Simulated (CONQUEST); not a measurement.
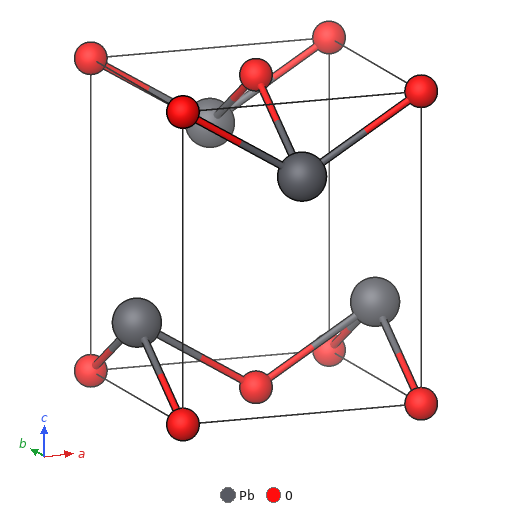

System: PbO, space group P4/nmm (No. 129). The picture shows the conventional cell.

The given structure:
```
CELL_PARAMETERS angstrom
3.99000 0.00000 0.00000
0.00000 3.99000 0.00000
0.00000 0.00000 5.01000
ATOMIC_POSITIONS crystal
Pb 0.00000 0.50000 0.24000
Pb 0.50000 0.00000 0.76000
O 0.50000 0.50000 0.00000
O 0.00000 0.00000 0.00000
```

Calculation (CONQUEST 1.3): DFT in numerical atomic orbitals with pseudopotentials, no spin polarisation; energies at scaled volumes of the given cell, shape and fractions fixed, counted from the fit's minimum, third-order Birch-Murnaghan fit. Level: PBEsol.

- k mesh: 7×7×6
- occupations: Fermi–Dirac
- smearing width: 0.05 eV
- potentials: PseudoDojo NC PBEsol
- program settings: basis DZP, grid points 48,48,60

Predict the energy and pressure against volume. The volume takes the values 18.74, 19.14, 19.54, 19.94, 20.34, 20.74, 21.14 Å³/atom.

A third-order Birch–Murnaghan fit gives V0 = 20.36 Å³/atom, B0 = 81.8 GPa and B′ = 5.3. The energy is 38.99 meV/atom at volume 18.74 Å³/atom and 7.14 meV/atom at 21.14 Å³/atom; the lowest computed point is at volume 20.34 Å³/atom (0.06 meV/atom), in a single well. The pressure falls from 8.33 GPa at volume 18.74 Å³/atom to −2.97 GPa at 21.14 Å³/atom, and changes sign near 20.41 Å³/atom.

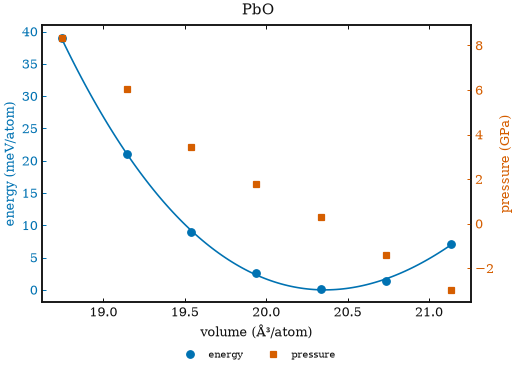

Keep in mind: spin-orbit coupling left out, heavy elements; shape and atomic fractions are frozen while scaling, which makes layered, chain and framework solids too stiff.

The PBEsol equation of state behind this took 23 min (wall time) on one thread of Intel Xeon at 2.5 GHz (Skylake/Cascade Lake). The host was shared, so the time is rough.
